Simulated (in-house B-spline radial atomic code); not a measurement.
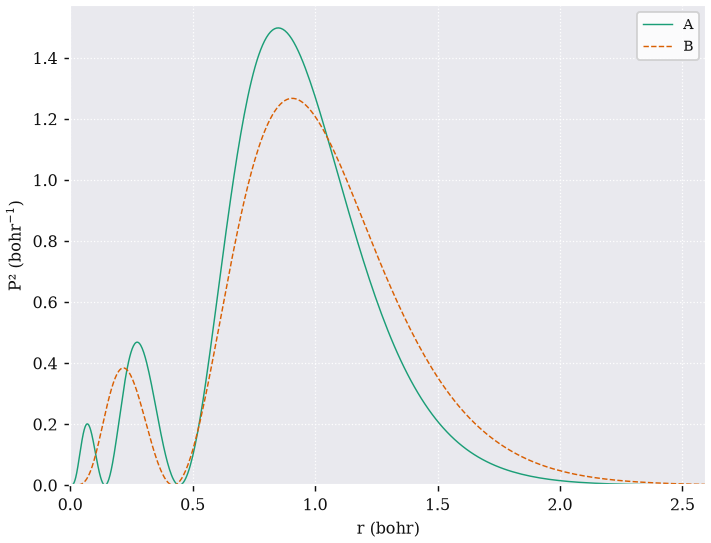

System: the silver ion Ag¹⁰⁺, configuration [Kr] 4d1 (high spin). The calculation used an in-house B-spline radial code at this level: non-relativistic B97-1, spin-polarised, spherical density, exact exchange averaged over the configuration, point nucleus, basis-set limit.

The plot shows the radial probability densities P² of 4d up and 4p up.

**Which curve belongs to which orbital?**

A is 4p up; B is 4d up. 4p up: outer maximum at 0.849 bohr, ⟨r⟩ = 0.915 bohr, 2 nodes, eigenvalue −239.7 eV; 4d up: outer maximum at 0.907 bohr, ⟨r⟩ = 0.999 bohr, 1 node, eigenvalue −181.7 eV.

The calculation behind this needed 0.45 s of wall time on one thread (processor not recorded).
